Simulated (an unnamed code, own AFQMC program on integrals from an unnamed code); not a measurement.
**SiH2O (singlet): quantum Monte Carlo beside coupled cluster at scale of all distances = 1.965, cc-pVDZ**

How near does AFQMC come to the top of the ladder for SiH2O (singlet)?

Program: unnamed code, Gaussian basis, and an in-house AFQMC program on its integrals; all values are calculated. Level of theory: cc-pVDZ, frozen cores. These are calculated values, not measurements.

The runs, in order: PBE (unrestricted); r2SCAN (unrestricted); PBE0 (unrestricted); B3LYP (unrestricted); wB97M-V (unrestricted); B2PLYP (unrestricted); CCSD(T) on RHF; Phaseless AFQMC, CISD trial on RHF; Phaseless AFQMC, single-determinant trial on RHF; UHF; CCSD(T) on UHF; CCSDT(Q) on UHF; Phaseless AFQMC, CISD trial on UHF; Phaseless AFQMC, single-determinant trial on UHF.

7 further runs of the same task are left out: 2 for a known fault of the program, 5 that didn't finish.

**1. The geometry**

The geometry derives from a PBE0/def2-TZVP stationary point (not a proven minimum). All distances are scaled together.

4 atoms, charge 0, spin multiplicity 1.

Atoms are counted from 1 here; the program's logs count them from 0.

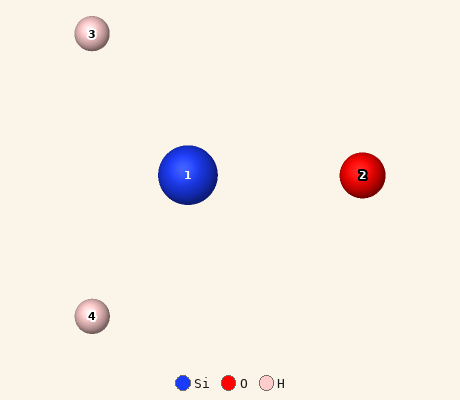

The structure; silicon blue, oxygen red, hydrogen pink; atoms are numbered from 1 in the order of the file.

**2. PBE (unrestricted)**

The input, in.yaml:

```yaml
crystal:
  periodic: [false, false, false]
  atoms:
    - {symbol: Si, position_ang: [0.000000, 0.000000, 0.962249]}
    - {symbol: O, position_ang: [0.000000, 0.000000, -2.016296]}
    - {symbol: H, position_ang: [0.000000, 2.418736, 2.596518]}
    - {symbol: H, position_ang: [0.000000, -2.418736, 2.596518]}
basis:
  gaussian: {orbitals: cc-pVDZ}
magnetization: {spin_polarized: true, initial_magnetization: 0}
hamiltonian: {xc: {name: PBE}}
output: {orbitals: {seedname: orbitals}}
```

Launch:

```
> dft run in.yaml --threads 1 --pin off --events-out ev --progress --plain --max-ram 1382MiB
```

Log:

```text
Functional definition: PBE
  name "PBE"
  cite "Perdew, Burke & Ernzerhof, Phys. Rev. Lett. 77, 3865 (1996) doi:10.1103/PhysRevLett.77.3865"
  parent pbe
  parameter kappa = 0.804
  parameter beta = 0.06672455060314922
  exchange = pbe_x(kappa = kappa, mu = beta*pi^2/3)
  correlation = pbe_c(beta = beta)
489 factors; their error is unknown
mean field evaluation 1: about -9906.9362 eV, gradient 6.4e1 eV
mean field evaluation 2: about -9509.0462 eV, gradient 8.2e1 eV
mean field evaluation 4: about -9880.7057 eV, gradient 9.2e1 eV
mean field evaluation 8: about -9937.4874 eV, gradient 1.1e0 eV
mean field evaluation 16: about -9937.5244 eV, gradient 2.7e0 eV
mean field evaluation 32: about -9939.2249 eV, gradient 5.0e-5 eV
mean field evaluation 64: about -9939.2087 eV, gradient 8.9e-3 eV
mean field evaluation 96: about -9939.2233 eV, gradient 4.0e-1 eV
mean field evaluation 128: about -9939.2249 eV, gradient 8.8e-7 eV
mean field evaluation 160: about -9939.2097 eV, gradient 1.3e0 eV
mean field evaluation 192: about -9938.0566 eV, gradient 4.3e0 eV
mean field evaluation 224: about -9938.7419 eV, gradient 3.4e0 eV
mean field evaluation 256: about -9935.9323 eV, gradient 8.0e0 eV
mean field evaluation 288: about -9938.6956 eV, gradient 5.6e0 eV
mean field -9939.22487469 eV, -365.2597770961 hartree, gradient 1.1e-6 eV, S^2 1.813391; 15 other end points of the search recorded, 0 dependent functions left out
reference -9939.22491272 eV, -365.2597784937 hartree; 12, 12 occupied and 30, 30 virtual orbitals, 489 factors
Total energy: -9939.22491272 eV, -365.2597784937 hartree
```

Wall time 6 s (1 thread of Intel Xeon 6975P-C (Granite Rapids), shared host).

From the report: ⟨S²⟩ of the determinant 1.813 (pure singlet: 0.00). The determinant is far from a pure spin state, so its energy mixes those of several spin states (harmless only where they are near-degenerate, as at dissociation).

**3. r2SCAN (unrestricted)**

Changes to in.yaml since step 2:

```diff
@@ -10,3 +10,2 @@
 magnetization: {spin_polarized: true, initial_magnetization: 0}
-hamiltonian: {xc: {name: PBE}}
-output: {orbitals: {seedname: orbitals}}
+hamiltonian: {xc: {name: r2SCAN}}
```

The command is unchanged.

Log (excerpt; [...] marks lines left out):

```text
Functional definition: r2SCAN
  name "r2SCAN"
  cite "Furness, Kaplan, Ning, Perdew & Sun, J. Phys. Chem. Lett. 11, 8208 (2020) doi:10.1021/acs.jpclett.0c02405"
  cite "Furness, Kaplan, Ning, Perdew & Sun, J. Phys. Chem. Lett. 11, 9248 (2020) doi:10.1021/acs.jpclett.0c03077"
  parent r2scan
[...]
489 factors; their error is unknown
[...]
mean field -9943.59835525 eV, -365.4204995424 hartree, gradient 1.5e-6 eV, S^2 2.069180; 16 other end points of the search recorded, 0 dependent functions left out
reference -9943.59836615 eV, -365.4204999430 hartree; 12, 12 occupied and 30, 30 virtual orbitals, 489 factors
Total energy: -9943.59836615 eV, -365.4204999430 hartree
```

It took 15 s on 1 thread of Intel Xeon 6975P-C (Granite Rapids), shared host.

From the report: ⟨S²⟩ of the determinant 2.069 (pure singlet: 0.00). The determinant is far from a pure spin state, so its energy mixes those of several spin states (harmless only where they are near-degenerate, as at dissociation).

**4. PBE0 (unrestricted)**

Changes to in.yaml since step 3:

```diff
@@ -10,2 +10,3 @@
 magnetization: {spin_polarized: true, initial_magnetization: 0}
-hamiltonian: {xc: {name: r2SCAN}}
+hamiltonian: {xc: {name: PBE0}}
+output: {orbitals: {seedname: orbitals}}
```

The command is unchanged.

Log (excerpt; [...] marks lines left out):

```text
Functional definition: PBE0
  name "PBE0"
  cite "Adamo & Barone, J. Chem. Phys. 110, 6158 (1999) doi:10.1063/1.478522"
  cite "Perdew, Burke & Ernzerhof, Phys. Rev. Lett. 77, 3865 (1996) doi:10.1103/PhysRevLett.77.3865"
  parent pbe
[...]
404 factors; integrals over basis functions are off by at most 1.0e-3 eV
[...]
mean field -9939.63423651 eV, -365.2748208657 hartree, gradient 2.6e-6 eV, S^2 2.528277; 14 other end points of the search recorded, 0 dependent functions left out
reference -9939.63426552 eV, -365.2748219318 hartree; 12, 12 occupied and 30, 30 virtual orbitals, 404 factors
Total energy: -9939.63426552 eV, -365.2748219318 hartree
```

Wall time 8.5 s (1 thread of Intel Xeon 6975P-C (Granite Rapids), shared host).

From the report: ⟨S²⟩ of the determinant 2.528 (pure singlet: 0.00). The determinant is far from a pure spin state, so its energy mixes those of several spin states (harmless only where they are near-degenerate, as at dissociation).

**5. B3LYP (unrestricted)**

Changes to in.yaml since step 4:

```diff
@@ -10,3 +10,2 @@
 magnetization: {spin_polarized: true, initial_magnetization: 0}
-hamiltonian: {xc: {name: PBE0}}
-output: {orbitals: {seedname: orbitals}}
+hamiltonian: {xc: {name: B3LYP}}
```

The command is unchanged.

Log (excerpt; [...] marks lines left out):

```text
Functional definition: B3LYP
  name "B3LYP"
  cite "Stephens, Devlin, Chabalowski & Frisch, J. Phys. Chem. 98, 11623 (1994) doi:10.1021/j100096a001"
  cite "Becke, Phys. Rev. A 38, 3098 (1988) doi:10.1103/PhysRevA.38.3098"
  cite "Lee, Yang & Parr, Phys. Rev. B 37, 785 (1988) doi:10.1103/PhysRevB.37.785"
  cite "Vosko, Wilk & Nusair, Can. J. Phys. 58, 1200 (1980) doi:10.1139/p80-159"
[...]
404 factors; integrals over basis functions are off by at most 1.0e-3 eV
[...]
mean field -9945.87252134 eV, -365.5040736047 hartree, gradient 2.3e-6 eV, S^2 2.104462; 28 other end points of the search recorded, 0 dependent functions left out
reference -9945.87276982 eV, -365.5040827361 hartree; 12, 12 occupied and 30, 30 virtual orbitals, 404 factors
Total energy: -9945.87276982 eV, -365.5040827361 hartree
```

Run time: 17 s. Hardware: 1 thread of Intel Xeon 6975P-C (Granite Rapids), shared host.

From the report: ⟨S²⟩ of the determinant 2.104 (pure singlet: 0.00). The determinant is far from a pure spin state, so its energy mixes those of several spin states (harmless only where they are near-degenerate, as at dissociation).

**6. wB97M-V (unrestricted)**

Changes to in.yaml since step 5:

```diff
@@ -10,2 +10,3 @@
 magnetization: {spin_polarized: true, initial_magnetization: 0}
-hamiltonian: {xc: {name: B3LYP}}
+hamiltonian: {xc: {name: wB97M-V}}
+output: {orbitals: {seedname: orbitals}}
```

Launched as before.

Log (excerpt; [...] marks lines left out):

```text
Functional definition: wB97M-V
  name "wB97M-V"
  cite "Mardirossian & Head-Gordon, J. Chem. Phys. 144, 214110 (2016) doi:10.1063/1.4952647"
  cite "Becke, J. Chem. Phys. 107, 8554 (1997) doi:10.1063/1.475007"
  cite "Vydrov & Van Voorhis, J. Chem. Phys. 133, 244103 (2010) doi:10.1063/1.3521275"
  # Of w^i u^j: cxij and so on, Table III.
[...]
  gx(w, u) = 1 - cx + cx01*u + cx10*w
  gss(w, u) = css00 + css04*u^4 + css10*w + css20*w^2 + css43*w^4*u^3
  gos(w, u) = cos00 + cos10*w + (cos20 + cos21*u)*w^2 + (cos60 + cos61*u)*w^6
[...]
      + integral(e_c_pw_mod_opposite_spin*gos(b97_w_opposite, b97_u_opposite)) + vv10(b, c)
404 factors; integrals over basis functions are off by at most 1.0e-3 eV
128 factors; integrals over basis functions are off by at most 5.7e-5 eV
[...]
mean field -9943.42117868 eV, -365.4139884234 hartree, gradient 2.4e-6 eV, S^2 2.551212; 15 other end points of the search recorded, 0 dependent functions left out
reference -9943.42121241 eV, -365.4139896633 hartree; 12, 12 occupied and 30, 30 virtual orbitals, 404 factors
Total energy: -9943.42121241 eV, -365.4139896633 hartree
```

It took 34 s on 1 thread of Intel Xeon 6975P-C (Granite Rapids), shared host.

From the report: ⟨S²⟩ of the determinant 2.551 (pure singlet: 0.00). The determinant is far from a pure spin state, so its energy mixes those of several spin states (harmless only where they are near-degenerate, as at dissociation).

**7. B2PLYP (unrestricted)**

Changes to in.yaml since step 6:

```diff
@@ -10,3 +10,3 @@
 magnetization: {spin_polarized: true, initial_magnetization: 0}
-hamiltonian: {xc: {name: wB97M-V}}
-output: {orbitals: {seedname: orbitals}}
+hamiltonian: {xc: {name: B2PLYP}}
+correlation: {electrons: outside_noble_gas}
```

The command is unchanged.

Log (excerpt; [...] marks lines left out):

```text
Functional definition: B2PLYP
  name "B2PLYP"
  cite "Grimme, J. Chem. Phys. 124, 034108 (2006) doi:10.1063/1.2148954"
  cite "Becke, Phys. Rev. A 38, 3098 (1988) doi:10.1103/PhysRevA.38.3098"
  cite "Lee, Yang & Parr, Phys. Rev. B 37, 785 (1988) doi:10.1103/PhysRevB.37.785"
[...]
404 factors; integrals over basis functions are off by at most 1.0e-3 eV
[...]
mean field -9938.45459047 eV, -365.2314696733 hartree, gradient 1.6e-6 eV, S^2 2.692288; 16 other end points of the search recorded, 0 dependent functions left out
6 core orbitals not correlated: weight in the atoms' cores, before any rotation towards them, 1.000 or more for the frozen orbitals, at most 0.000 for the correlated occupied ones
reference -9938.45474740 eV, -365.2314754402 hartree; 6, 6 occupied and 30, 30 virtual orbitals, 404 factors
second order -5.37773981 eV of doubles, -0.00000000 eV of singles
Total energy: -9939.90673714 eV, -365.2848350793 hartree
```

It took 11 s on 1 thread of Intel Xeon 6975P-C (Granite Rapids), shared host.

From the report: ⟨S²⟩ of the determinant 2.692 (pure singlet: 0.00). The determinant is far from a pure spin state, so its energy mixes those of several spin states (harmless only where they are near-degenerate, as at dissociation).

**8. CCSD(T) on RHF**

Changes to in.yaml since step 7:

```diff
@@ -9,4 +9,3 @@
   gaussian: {orbitals: cc-pVDZ}
-magnetization: {spin_polarized: true, initial_magnetization: 0}
-hamiltonian: {xc: {name: B2PLYP}}
-correlation: {electrons: outside_noble_gas}
+magnetization: {spin_polarized: false}
+correlation: {method: ccsd_t, electrons: outside_noble_gas, hamiltonian_folder: ham}
```

Launched as before.

Log (excerpt; [...] marks lines left out):

```text
Functional definition: HF
  name "HF"
  cite "Fock, Z. Phys. 61, 126 (1930) doi:10.1007/BF01340294"
  parent pbe
[...]
404 factors; integrals over basis functions are off by at most 1.0e-3 eV
[...]
mean field -9916.01848641 eV, -364.4069580570 hartree, gradient 2.2e-6 eV, S^2 0.000000; 17 other end points of the search recorded, 0 dependent functions left out; unrestricted orbitals would lower it
[...]
determinant -9916.01848641 eV, -364.4069580570 hartree, with singles and doubles -9925.36582204 eV, -364.7504663054 hartree
determinant -9915.81239886 eV, -364.3993844789 hartree, with singles and doubles -9924.92436059 eV, -364.7342428962 hartree
determinant -9915.76928046 eV, -364.3977999072 hartree, with singles and doubles -9924.87972748 eV, -364.7326026600 hartree
determinant -9912.01889354 eV, -364.2599757300 hartree, with singles and doubles -9922.48582578 eV, -364.6446283949 hartree
[...]
determinant -9915.81239886 eV, -364.3993844789 hartree, with no singles and doubles
determinant -9915.76928046 eV, -364.3977999072 hartree, with singles and doubles -9925.10804645 eV, -364.7409932271 hartree
[...]
unrestricted determinant -9922.53049834 eV, -364.6462700813 hartree, S^2 2.8823
6 core orbitals not correlated: weight in the atoms' cores, before any rotation towards them, 1.000 or more for the frozen orbitals, at most 0.000 for the correlated occupied ones
reference -9916.01848641 eV, -364.4069580570 hartree; 6, 6 occupied and 30, 30 virtual orbitals, 404 factors
second order -6.76934243 eV of doubles, -0.00000000 eV of singles
cycle   1  -9.64245691 eV  change   -5.3e-6 eV  update   6.1e-6
[...]
cycle   8  -9.64258798 eV  change   -9.6e-6 eV  update   1.1e-6
perturbative correction -1.06079263 eV, -0.0389834101 hartree
WARN: the results are in doubt because among natural orbitals the method converges to other amplitudes
Total energy: -9926.72186703 eV, -364.8003000395 hartree
In doubt: among natural orbitals the method converges to other amplitudes
```

Wall time 5.5 s (1 thread of Intel Xeon 6975P-C (Granite Rapids), shared host).

From the report: correlation -10.7034 eV; T1 0.071; largest double amplitude 0.29. Mind the lines of doubt at the end of the log.

This run also writes the integrals to the folder ham.

**9. Phaseless AFQMC, CISD trial on RHF**

It reads the integrals that the CCSD(T) run on this determinant wrote.

Launch:

```
> afqmc ham --method phaseless --trial cisd --walkers 60 --populations 1 --least-time 40 --time-step 0.005 --steps-per-block 50 --equilibration-blocks 40 --max-blocks 300 --target-error 0.00084 --factor-cut 1e-05 --seed 399 --release-times 0.24,0.51,0.99,1.62,2.4 --release-step 0.03 --release-every 4 --taylor-order 6
```

Log:

```text
orbitals 36  electrons 6 6  factors 217 of 404
reference energy -364.40695806 Eh
CCSD correlation -0.35435829 Eh in 44 cycles, weight of the determinant in the CISD state 0.4897
energy of the start -364.761316 Eh
 block  time / (1/Eh)  mean weight  energy / Eh
     1     0.250  0.9973  -364.751625
     2     0.500  1.0015  -364.750394
     3     0.750  1.0020  -364.752456
     4     1.000  1.0018  -364.750658
     5     1.250  0.9985  -364.755833
     6     1.500  1.0022  -364.758648
     7     1.750  0.9986  -364.754537
     8     2.000  1.0004  -364.758586
     9     2.250  1.0000  -364.764204
    10     2.500  1.0032  -364.752655
    17     4.250  1.0023  -364.757790
    25     6.250  0.9984  -364.755803
    33     8.250  1.0003  -364.811129
    41    10.250  0.9993  -364.767215
    49    12.250  1.0005  -364.778869
    57    14.250  1.0022  -364.767362
    65    16.250  0.9979  -364.789553
    73    18.250  0.9870  -364.800966
    81    20.250  0.9976  -364.754075
    89    22.250  1.0035  -364.781711
    97    24.250  0.9999  -364.767341
   105    26.250  1.0022  -364.747351
   113    28.250  1.0034  -364.776168
   121    30.250  1.0010  -364.761791
   129    32.250  1.0027  -364.768190
   137    34.250  1.0034  -364.938024
   145    36.250  0.9988  -364.760010
   153    38.250  1.0017  -364.745438
   161    40.250  1.0024  -364.755886
   169    42.250  1.0034  -364.779762
   177    44.250  0.9989  -364.781036
   185    46.250  1.0010  -364.763612
   193    48.250  0.9898  -364.760478
   201    50.250  0.9994  -364.755993
   209    52.250  0.9974  -364.841434
   217    54.250  1.0022  -364.759841
   225    56.250  1.0003  -364.813100
   233    58.250  1.0005  -364.761643
   241    60.250  1.0066  -364.766869
   249    62.250  1.0023  -364.780334
   257    64.250  1.0008  -364.771561
   265    66.250  1.0037  -364.766601
   273    68.250  1.0030  -364.769695
   281    70.250  0.9988  -364.760280
   289    72.250  0.9983  -364.768379
   297    74.250  0.9993  -364.751043
   305    76.250  0.9998  -364.784669
   313    78.250  1.0016  -364.749178
   321    80.250  1.0043  -364.745159
   329    82.250  1.0041  -364.733313
   337    84.250  1.0004  -364.798976
blocks merged  error / Eh  count
     1  0.001336  300
     2  0.001544  150
     4  0.001792  75
     8  0.002045  37
    16  0.001907  18
    32  0.002496  9
released: time / (1/Eh)  energy / Eh  error  mean overlap
  0.24  -364.782205  0.003352  0.9979
  0.51  -364.780493  0.003863  1.0159
  0.99  -364.780021  0.004937  1.0251
  1.62  -364.794364  0.009347  0.9779
  2.40  -364.796598  0.010354  0.9654
energy -364.775819 +/- 0.002045 Eh
```

Hardware: 1 thread of Intel Xeon 6975P-C (Granite Rapids), shared host.

Energy -9926.0557 ± 0.0556 eV. Caveats: constraint bias not in the error; error above the target; other amplitudes.

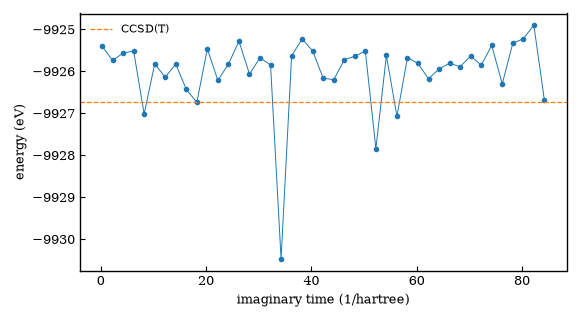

Block energies along the walk.

**10. Phaseless AFQMC, single-determinant trial on RHF**

It reads the integrals that the CCSD(T) run on this determinant wrote.

Launch:

```
> afqmc ham --method phaseless --trial hf --walkers 120 --populations 1 --least-time 40 --time-step 0.005 --steps-per-block 20 --equilibration-blocks 160 --max-blocks 600 --target-error 0.00252 --factor-cut 1e-05 --seed 5902 --taylor-order 6
```

Log:

```text
orbitals 36  electrons 6 6  factors 217 of 404
reference energy -364.40695806 Eh
CCSD correlation -0.35435829 Eh in 44 cycles, weight of the determinant in the CISD state 0.4897
energy of the start -364.406958 Eh
 block  time / (1/Eh)  mean weight  energy / Eh
     1     0.100  1.0011  -364.470618
     2     0.200  1.0038  -364.510268
     3     0.300  1.0012  -364.543144
     4     0.400  0.9998  -364.567260
     5     0.500  1.0008  -364.592009
     6     0.600  1.0016  -364.597082
     7     0.700  0.9994  -364.616849
     8     0.800  1.0015  -364.643616
     9     0.900  0.9982  -364.660463
    10     1.000  0.9998  -364.659313
    20     2.000  0.9994  -364.666493
    39     3.900  0.9994  -364.742882
    58     5.800  0.9982  -364.719646
    77     7.700  0.9984  -364.726475
    96     9.600  1.0023  -364.811323
   115    11.500  0.9994  -364.754035
   134    13.400  0.9976  -364.760764
   153    15.300  1.0002  -364.820119
   172    17.200  1.0010  -364.770153
   191    19.100  0.9993  -364.728715
   210    21.000  1.0032  -364.759632
   229    22.900  1.0008  -364.798839
   248    24.800  1.0001  -364.786231
   267    26.700  0.9990  -364.717872
   286    28.600  0.9996  -364.733306
   305    30.500  1.0000  -364.777945
   324    32.400  0.9972  -364.771201
   343    34.300  1.0009  -364.829890
   362    36.200  1.0014  -364.742429
   381    38.100  0.9998  -364.659181
   400    40.000  0.9992  -364.675014
   419    41.900  0.9978  -364.664322
   438    43.800  0.9989  -364.754963
   457    45.700  0.9998  -364.729582
   476    47.600  1.0017  -364.701459
   495    49.500  0.9994  -364.689638
   514    51.400  0.9990  -364.714542
   533    53.300  0.9955  -364.707414
   552    55.200  1.0008  -364.786439
   571    57.100  1.0008  -364.764998
   590    59.000  0.9981  -364.756188
   609    60.900  1.0015  -364.746178
   628    62.800  0.9995  -364.714331
   647    64.700  1.0007  -364.816900
   666    66.600  0.9974  -364.727676
   685    68.500  0.9997  -364.735225
   704    70.400  0.9956  -364.740844
   723    72.300  0.9974  -364.730234
   742    74.200  0.9991  -364.706671
blocks merged  error / Eh  count
     1  0.001756  600
     2  0.002241  300
     4  0.002939  150
     8  0.003692  75
    16  0.004569  37
    32  0.006168  18
    64  0.006101  9
energy -364.745220 +/- 0.006168 Eh
```

Energy -9925.2231 ± 0.1678 eV. The run doesn't count as converged. Caveats: constraint bias not in the error; error not settled; error above the target; other amplitudes.

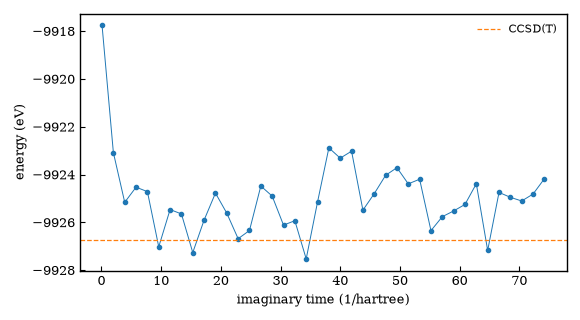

Block energies along the walk.

**11. UHF**

Changes to in.yaml since step 8:

```diff
@@ -9,3 +9,4 @@
   gaussian: {orbitals: cc-pVDZ}
-magnetization: {spin_polarized: false}
-correlation: {method: ccsd_t, electrons: outside_noble_gas, hamiltonian_folder: ham}
+magnetization: {spin_polarized: true, initial_magnetization: 0}
+hamiltonian: {xc: hf}
+output: {orbitals: {seedname: orbitals}}
```

Launch:

```
> dft run in.yaml --threads 1 --pin off --events-out ev --progress --plain --max-ram 1382MiB
```

Log (excerpt; [...] marks lines left out):

```text
Functional definition: HF
  name "HF"
  cite "Fock, Z. Phys. 61, 126 (1930) doi:10.1007/BF01340294"
  parent pbe
[...]
404 factors; integrals over basis functions are off by at most 1.0e-3 eV
[...]
mean field -9922.53049889 eV, -364.6462701013 hartree, gradient 3.3e-6 eV, S^2 2.882196; 13 other end points of the search recorded, 0 dependent functions left out
reference -9922.53049889 eV, -364.6462701013 hartree; 12, 12 occupied and 30, 30 virtual orbitals, 404 factors
Total energy: -9922.53049889 eV, -364.6462701013 hartree
```

Run time: 2.2 s. Hardware: 1 thread of Intel Xeon 6975P-C (Granite Rapids), shared host.

From the report: ⟨S²⟩ of the determinant 2.882 (pure singlet: 0.00). The determinant is far from a pure spin state, so its energy mixes those of several spin states (harmless only where they are near-degenerate, as at dissociation).

(Part 1 of 2 ends here.)
